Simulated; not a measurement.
## NiI2: which magnetic order is lowest

Aim: find out whether NiI2 carries moments, and which collinear order costs least.

Main program and level: unnamed code; PBE with U = 6 eV on Ni d; plane-wave spin-polarised DFT, collinear, PAW, self-consistent single point; PAW set soft_1.

The database entry behind the starting cell differs from later determinations by our own check (an axis about 0.9 % short against later determinations), so it need not match the best structure at ambient conditions.

## (1) The starting structure

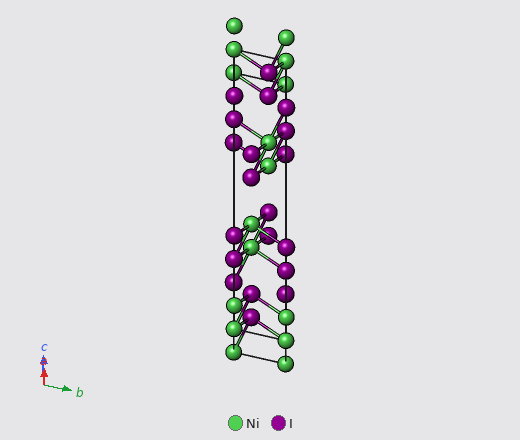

The cell as given, from a free direction (nickel green, iodine purple). 2×1×1 cells are drawn. This picture shows the conventional cell, with its axes. Bonds to atoms that aren't drawn are left out. Some periodic images of atoms are drawn too.

## (2) Order 1, typed as ferro +

The density is converged from the given moments; the state reached depends on that start.

All moments start parallel, the simplest order.

input.yaml reads:

```yaml
crystal:
  lattice:
    - [1.946, 1.1235236238, 6.5446666667]
    - [-1.946, 1.1235236238, 6.5446666667]
    - [0.0, -2.2470472477, 6.5446666667]
  atoms:
    - { symbol: Ni, position: [0.0, 0.0, 0.0], spin: 2.0 }
    - { symbol: I, position: [0.25, 0.25, 0.25] }
    - { symbol: I, position: [0.75, 0.75, 0.75] }
magnetization:
  spin_polarized: true
kpoints:
  mp_grid: { grid: [8, 8, 8] }
hamiltonian:
  xc: pbe
  hubbard:
    sites: [{ species: Ni, l: d, u_eff: 6.0 }]
    projectors: ortho-atomic
  pseudopotentials: { kind: paw, paw: { folder: soft_1 } }
scf:
  occupations: { method: fermi_dirac, width: 0.05 }
checkpoint:
  write: ground.run
  compress: false
  write_wavefunctions: false
  write_every: 100000
```

On the command line:

```console
$ dft run input.yaml --threads 4 --pin off --max-ram 8192MiB --backend cpu --events-out ev --progress --plain --runs-dir out
```

Numbers of over 12 decimals in the logs are rounded to 6 here.

Log:

```text
basis.fft_grid_basis auto: the FFT boxes are laid along the combinations [[1, 0, -1], [0, 1, -1], [0, 0, 1]] of the cell's own vectors, 3.892, 3.892 and 6.920 Å long. The dense box has 27×27×48 points. Along the cell's own vectors, as sized, it would have 48×48×48, 3.16 times as many. Of the 12 symmetry operations that the crystal satisfies within crystal.symmetry.tolerance (time reversal apart; of a slab, those that [...]
Engine: dft, x86_64-unknown-linux-gnu
Pseudopotentials: kind: paw
Pseudopotential: Ni, paw, valence charge 18, recommended cutoff 420 eV (normal), soft_1/Ni.paw
Pseudopotential: I, paw, valence charge 17, recommended cutoff 420 eV (normal), soft_1/I.paw
Functional definition: PBE
  parameter kappa = 0.804
  parameter beta = 0.066725
  exchange = pbe_x(kappa = kappa, mu = beta*pi^2/3)
  correlation = pbe_c(beta = beta)
Crystal: 3 atoms, lattice volume = 85.855 Å³
Basis set: ecut = 420 eV, 1713 PW (Γ), FFT grids on a1−a3, a2−a3, a3
Bands: 33, of which v1, the nominal top of the filled ones, is band 26 counted from 1 (25 counted from 0)
Symmetry: 12 space group operations
Space group: R-3m (ITA 166), of the structure as read, at distance tolerance 4.4e-5 Å
Magnetic group: BNS 166.97 (UNI 1327), of the structure as read, at distance tolerance 4.4e-5 Å
k-points: 65 of 512
Non-local potential: Ni, projectors of the file, l = 0: 3, l = 1: 2, l = 2: 3, l = 3: 1
Non-local potential: I, projectors of the file, l = 0: 2, l = 1: 2, l = 2: 2, l = 3: 1
PAW form: soft (Blöchl's): semilocal exchange-correlation on the pseudo side does not see the compensation charge
PAW one-centre angular grid: Ni, 590 points (default); XC on 64 Gauss nodes
PAW one-centre angular grid: I, 590 points (default); XC on 64 Gauss nodes
Initial density: superposition of atomic densities (chi_scale 0.1, normalization cell, long waves kept (reshape's long-wave potential 0.11 eV rms))
Starting moments: Σ|m| = 2 μB on 1 of 3 sites
Initial wavefunctions: pseudopotential atomic-orbital guess
Functional: x = pbe(κ = 0.804, μ = 0.219515), c = pbe(β = 0.066725)
SCF iter   1: F=—  HF=-20870.364029 eV  |F-HF|=—  |Δ(HF+E_count)|=         —  Δρ=2.08e-1 (↑2.67e-2 ↓2.08e-1)  dr2=4.91e1  dr2_m=7.08e0  M=0.300 μB ∫|m|=0.324 μB  β_m=0.30  ethr=3.10e-3  ⟨swp⟩=8.6  Hψ=20928  notcnv=0  defer=13
preconditioner: auto → Kerker (q_TF=auto, 2.510 Å⁻¹)  [metal: Δε(μ)=0.005 eV  Ē_g=11.792 eV  σ=0.050 eV  W_gap=0.03  n_scr=28 (ndim 8)  ℏωp=19.6 eV  f_vac=0.045  D(μ)=3.87/eV (n_scr^D=28)]
spin=Collinear: Kerker preconditioning applied to the charge; magnetization (m = ρ↑ − ρ↓) channel mixes plain (no charge-response kernel on spin).
SCF iter   2: F=—  HF=-20864.562305 eV  |F-HF|=—  |Δ(HF+E_count)|=    5.80e0  Δρ=5.78e-2 (↑3.78e-2 ↓5.78e-2)  dr2=7.79e0  dr2_m=1.37e0  M=0.973 μB ∫|m|=1.015 μB  β_m=0.30  ethr=3.10e-3  ⟨swp⟩=3.5  Hψ=11494  notcnv=0  defer=165
SCF iter   3: F=—  HF=-20863.692901 eV  |F-HF|=—  |Δ(HF+E_count)|=   8.69e-1  Δρ=2.64e-2 (↑2.64e-2 ↓2.36e-2)  dr2=2.50e0  dr2_m=2.52e-1  M=1.330 μB ∫|m|=1.367 μB  β_m=0.30  ethr=3.10e-3  ⟨swp⟩=3.1  Hψ=6254  notcnv=0  defer=167
SCF iter   4: F=—  HF=-20863.467980 eV  |F-HF|=—  |Δ(HF+E_count)|=   2.25e-1  Δρ=2.34e-2 (↑7.93e-3 ↓2.34e-2)  dr2=3.85e-1  dr2_m=1.41e-1  M=1.832 μB ∫|m|=1.857 μB  β_m=1.00  ethr=3.10e-3  ⟨swp⟩=3.2  Hψ=9676  notcnv=0  defer=167
SCF iter   5: F=—  HF=-20863.857913 eV  |F-HF|=—  |Δ(HF+E_count)|=   3.90e-1  Δρ=2.21e-2 (↑4.67e-3 ↓2.21e-2)  dr2=5.31e-1  dr2_m=7.66e-2  M=1.990 μB ∫|m|=2.044 μB  β_m=1.00  ethr=7.41e-4  ⟨swp⟩=2.3  Hψ=7043  notcnv=0  defer=167
SCF iter   6: F=—  HF=-20864.325868 eV  |F-HF|=—  |Δ(HF+E_count)|=   4.68e-1  Δρ=7.40e-2 (↑1.48e-2 ↓7.40e-2)  dr2=6.23e0  dr2_m=7.22e-1  M=1.567 μB ∫|m|=1.634 μB  β_m=0.30  ethr=7.41e-4  ⟨swp⟩=4.2  Hψ=10107  notcnv=0  defer=168
SCF iter   7: F=—  HF=-20863.996548 eV  |F-HF|=—  |Δ(HF+E_count)|=   3.29e-1  Δρ=1.99e-2 (↑5.69e-3 ↓1.99e-2)  dr2=3.38e-1  dr2_m=1.14e-1  M=1.998 μB ∫|m|=2.056 μB  β_m=1.00  ethr=7.41e-4  ⟨swp⟩=3.9  Hψ=9252  notcnv=0  defer=167
SCF iter   8: F=—  HF=-20864.144245 eV  |F-HF|=—  |Δ(HF+E_count)|=   1.48e-1  Δρ=4.06e-3 (↑3.01e-3 ↓4.06e-3)  dr2=6.65e-2  dr2_m=3.10e-4  M=1.999 μB ∫|m|=2.052 μB  β_m=1.00  ethr=6.50e-4  ⟨swp⟩=2.5  Hψ=6849  notcnv=0  defer=162
SCF iter   9: F=—  HF=-20864.277387 eV  |F-HF|=—  |Δ(HF+E_count)|=   1.33e-1  Δρ=6.78e-3 (↑2.15e-3 ↓6.78e-3)  dr2=7.80e-2  dr2_m=4.55e-3  M=2.000 μB ∫|m|=2.053 μB  β_m=1.00  ethr=1.28e-4  ⟨swp⟩=2.0  Hψ=6200  notcnv=0  defer=161
SCF iter  10: F=—  HF=-20864.375799 eV  |F-HF|=—  |Δ(HF+E_count)|=   9.84e-2  Δρ=1.44e-2 (↑5.23e-3 ↓1.44e-2)  dr2=3.32e-1  dr2_m=1.65e-2  M=2.000 μB ∫|m|=2.054 μB  β_m=1.00  ethr=1.28e-4  ⟨swp⟩=1.6  Hψ=5257  notcnv=0  defer=161
[...]
spin-set hold released at iteration 12 (site moments contracting): the magnetisation degrees of freedom join the quasi-Newton model from the next iteration; the mixer history was flushed
[...]
SCF iter  17: F=—  HF=-20864.483836 eV  |F-HF|=—  |Δ(HF+E_count)|=   9.41e-5  Δρ=2.50e-4 (↑1.61e-4 ↓2.50e-4)  dr2=1.15e-4  dr2_m=3.70e-6  M=2.000 μB ∫|m|=2.048 μB  β_m=0.88  ethr=2.21e-6  ⟨swp⟩=2.0  Hψ=5062  notcnv=0  defer=165
SCF iter  18: F=—  HF=-20864.483833 eV  |F-HF|=—  |Δ(HF+E_count)|=   2.74e-6  Δρ=2.57e-4 (↑7.64e-5 ↓2.57e-4)  dr2=1.06e-4  dr2_m=7.40e-6  M=2.000 μB ∫|m|=2.048 μB  β_m=0.94  ethr=2.21e-7  ⟨swp⟩=2.1  Hψ=7432  notcnv=0  defer=165
SCF iter  19: F=—  HF=-20864.483834 eV  |F-HF|=—  |Δ(HF+E_count)|=   1.98e-7  Δρ=3.53e-5 (↑2.09e-5 ↓3.53e-5)  dr2=4.04e-6  dr2_m=2.65e-7  M=2.000 μB ∫|m|=2.048 μB  β_m=0.93  ethr=2.03e-7  ⟨swp⟩=2.0  Hψ=5013  notcnv=0  defer=165
SCF iter  20: F=—  HF=-20864.483835 eV  |F-HF|=—  |Δ(HF+E_count)|=   1.21e-6  Δρ=1.63e-5 (↑7.54e-6 ↓1.63e-5)  dr2=6.68e-7  dr2_m=4.47e-8  M=2.000 μB ∫|m|=2.048 μB  β_m=0.96  ethr=7.77e-9  ⟨swp⟩=2.0  Hψ=5536  notcnv=0  defer=165
SCF iter  21: F=-20864.483835 eV  HF=-20864.483835 eV  |F-HF|=3.25e-8  |Δ(HF+E_count)|=   4.84e-7  Δρ=3.78e-6 (↑2.15e-6 ↓3.78e-6)  dr2=3.68e-8  dr2_m=2.14e-9  M=2.000 μB ∫|m|=2.048 μB  ethr=1.92e-10  ⟨swp⟩=1.7  Hψ=11799  notcnv=0
SCF 1 converged in 21 iterations: F = -20864.483835 eV  dr2 = 3.68e-8
  greatest PAW one-centre occupation: 1.001 electrons in one spin orbital (limit 2), on the Ni atom at site 0 (counted from 0), in its partial waves of l = 1
Symmetry: 6 space group operations
k-points: 90 of 512
Initial density: read from a saved state, or passed on in memory by an earlier SCF of this step, an earlier step, the calling program or the single point that the run made first
Starting moments: Σ|m| = 2 μB on 1 of 3 sites; this step starts from the density that it was given
Initial wavefunctions: those read from a saved state, or passed on in memory by an earlier step or the calling program
iter 1 solved again at ethr=7.08e-11 eV; its pass at ethr=1.92e-6 eV (dr2=3.68e-8 eV) is discarded
SCF iter   1: F=—  HF=-20864.483835 eV  |F-HF|=—  |Δ(HF+E_count)|=         —  Δρ=3.78e-6 (↑2.16e-6 ↓3.78e-6)  dr2=3.67e-8  dr2_m=2.15e-9  M=2.000 μB ∫|m|=2.048 μB  ethr=7.08e-11  ⟨swp⟩=1.0  Hψ=32725  notcnv=0
preconditioner: auto → Resta (q_TF=auto, 2.510 Å⁻¹)  ε∞=4.2  [insulator: Δε(μ)=0.932 eV  Ē_g=10.925 eV  σ=0.050 eV  W_gap=1.00  n_scr=28 (ndim 8)  ℏωp=19.6 eV  f_vac=0.063  D(μ)=0.00/eV (n_scr^D=0)  ε∞_Penn≈4.2]
spin=Collinear: Resta preconditioning applied to the charge; magnetization (m = ρ↑ − ρ↓) channel mixes plain (no charge-response kernel on spin).
SCF iter   2: F=—  HF=-20864.481838 eV  |F-HF|=—  |Δ(HF+E_count)|=   2.00e-3  Δρ=2.87e-3 (↑8.45e-4 ↓2.87e-3)  dr2=1.22e-2  dr2_m=8.39e-4  M=2.000 μB ∫|m|=2.048 μB  ethr=1.92e-6  ⟨swp⟩=1.0  Hψ=28705  notcnv=0
SCF iter   3: F=—  HF=-20864.483831 eV  |F-HF|=—  |Δ(HF+E_count)|=   1.99e-3  Δρ=1.43e-4 (↑3.56e-5 ↓1.43e-4)  dr2=2.79e-5  dr2_m=2.36e-6  M=2.000 μB ∫|m|=2.048 μB  ethr=1.92e-6  ⟨swp⟩=1.0  Hψ=13093  notcnv=0
SCF iter   4: F=-20864.483835 eV  HF=-20864.483835 eV  |F-HF|=1.46e-9  |Δ(HF+E_count)|=   4.11e-6  Δρ=6.41e-7 (↑4.78e-7 ↓6.41e-7)  dr2=1.27e-9  dr2_m=3.05e-11  M=2.000 μB ∫|m|=2.048 μB  ethr=1.92e-10  ⟨swp⟩=1.4  Hψ=12713  notcnv=0
SCF 2 converged in 4 iterations: F = -20864.483835 eV  dr2 = 1.27e-9
an SCF along what the orbitals of the run's state read of its open shells (or to have them read: on a GPU, or by another smearing), with 6 of the crystal's symmetry operations given up (90 k-points in place of 65), reached no lower state that the run goes on to. This is no proof of a minimum
SCF converged after 21 iterations
Magnetization: 2.0000 μB (27.0000 up, 25.0000 down)
Absolute magnetization: 2.0457 μB (∫|ρ↑−ρ↓|, with the PAW one-centre terms)
Spin contamination: 0.0035 ħ² per cell (⟨S²⟩ above its minimum at these occupations)
Per-site moments (μB) at R_I (Å): [(1.522897, 1.146591), (0.153382, 1.146591), (0.153382, 1.146591)]
Free energy (F): -20864.483835 eV
Harris-Foulkes:  -20864.483835 eV  (|F-HF|=3.25e-8)
Internal energy: -20864.483831 eV  (E = F + TS)
E sigma→0 (E₀):  -20864.483833 eV
Entropy (-TS):   -0.000004 eV (-0.001 meV/atom)
Fermi energy:    8.768244 eV
--- Per-component energies (eV) ---
  E_band       = -1174.293314
  E_kinetic    = 650.773193
  E_local      = -8658.969402  (includes V_loc(G=0)·N_el)
  E_nonlocal   = 117.209356
  E_hartree    = 4179.986721
  E_xc         = -326.304403
  E_vxc        = -364.469582  (∫ρ·V_xc dr)
  E_hubbard    = 1.271961  (on-site DFT+U / exact-exchange correction)
  E_vhub       = -22.993569  (the Hubbard potential's part of the band-sum identity)
  E_paw        = -11224.773187  (= ΣΔE_a)
  E_vpaw       = -1255.814692  (= ΣTr[D̂ρ^β])
  E_aug_tail   = -0.004004  (compensation charges beyond the density's cutoff)
  E_ewald      = -5603.674067
  E_smearing   = -0.000004  (= −TS)
  E_closure    = 0.000000  (closes the sum)
  Σ components = -20864.483835   (vs F -20864.483835, Δ=0.00e0)
Occupation matrices written to <dir>
```

Run time: 28 s. Hardware: 4 threads of Intel Xeon Platinum 8375C at 2.90GHz (Ice Lake), shared host; peak memory 1.4 GiB; 99 s of CPU time.

The column dr2 measures how far the density is from self-consistency, as an energy; F and HF (Harris–Foulkes) agree once it is small.

Site moment by atom:

```
atom  site moment (μB)
 Ni1              1.52
  I2              0.15
  I3              0.15
```

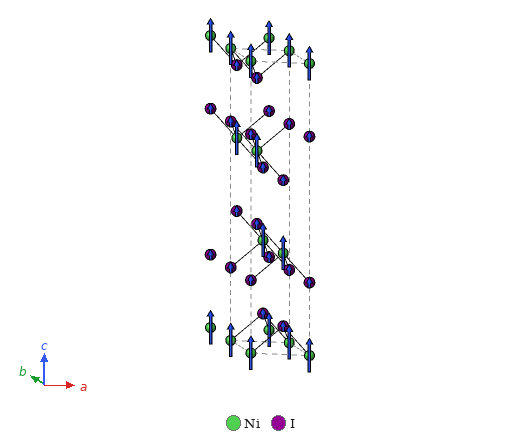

Site moment as arrows, the longest 1.52 μB. Up and down stand for the sign. Arrows give size and sign along the axis of quantisation, drawn up and down the page. Each arrow also spans its atom, so small moments look longer than they are. Bonds to atoms that aren't drawn are left out. 1×2×1 conventional cells are drawn. Some periodic images of atoms are drawn too.

The run ends ferromagnetic, with moments up to 1.52 μB.

[end of part 1 of 2]

[Logs and program files are shortened in this print: banners, set-up blocks, solver, clock and traceback lines can be left out without a mark of their own.]

[Logs are printed without paths, hosts, clocks, repeated set-up lines and the standing remarks that a program may print on its own settings, such as how far it seeks lower states.]

[Hosts, paths, dates, database ids (printed as entryN), source tags and the programs' standing remarks are cut or masked in the printed files.]

[Where a cell is said to come from a database of computed structures, the database is the Materials Project.]
